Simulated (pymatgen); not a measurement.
# X-ray and neutron powder patterns of KCr₄O₈

KCr₄O₈, tetragonal, space group I4/m (No. 87), with a = 9.948 Å and c = 3.007 Å (computed by DFT). Both patterns were computed from this one structure by kinematic theory, for Co Kα radiation (1.7903 Å) and neutrons of 1.225 Å (nuclear scattering alone). The axis Q = 4π sin θ/λ doesn’t depend on the wavelength, so lines of the same planes stand at the same place.

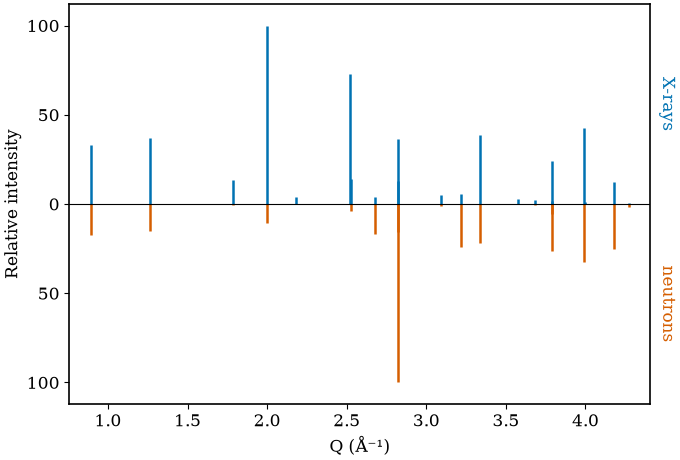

In the range that both cover, (130) (d = 3.146 Å) is the strongest line with X-rays and (301) (d = 2.228 Å) with neutrons. (301) goes from 36 % with X-rays to 100 % with neutrons. (130) goes from 100 % with X-rays to 11 % with neutrons. X-rays scatter from electrons, so Cr with 24 of them outweighs O with 8, and the atoms' scattering falls off towards high Q. Neutrons scatter from nuclei, without such a fall-off, and with scattering lengths that have nothing to do with the number of electrons: 3.6 fm for Cr, 3.7 fm for K and 5.8 fm for O. Both patterns are scaled to their strongest line in the range shown; lines under about 0.5 % are missing. Whether KCr₄O₈ takes this structure at room conditions isn't tested here.

What the underlying runs cost (pymatgen, KCr4O8), all on 1 thread of Arm Neoverse V2, shared host:

| run | wall time |
| --- | --- |
| X-ray powder pattern | 1.2 s |
| neutron powder pattern | 1.3 s |
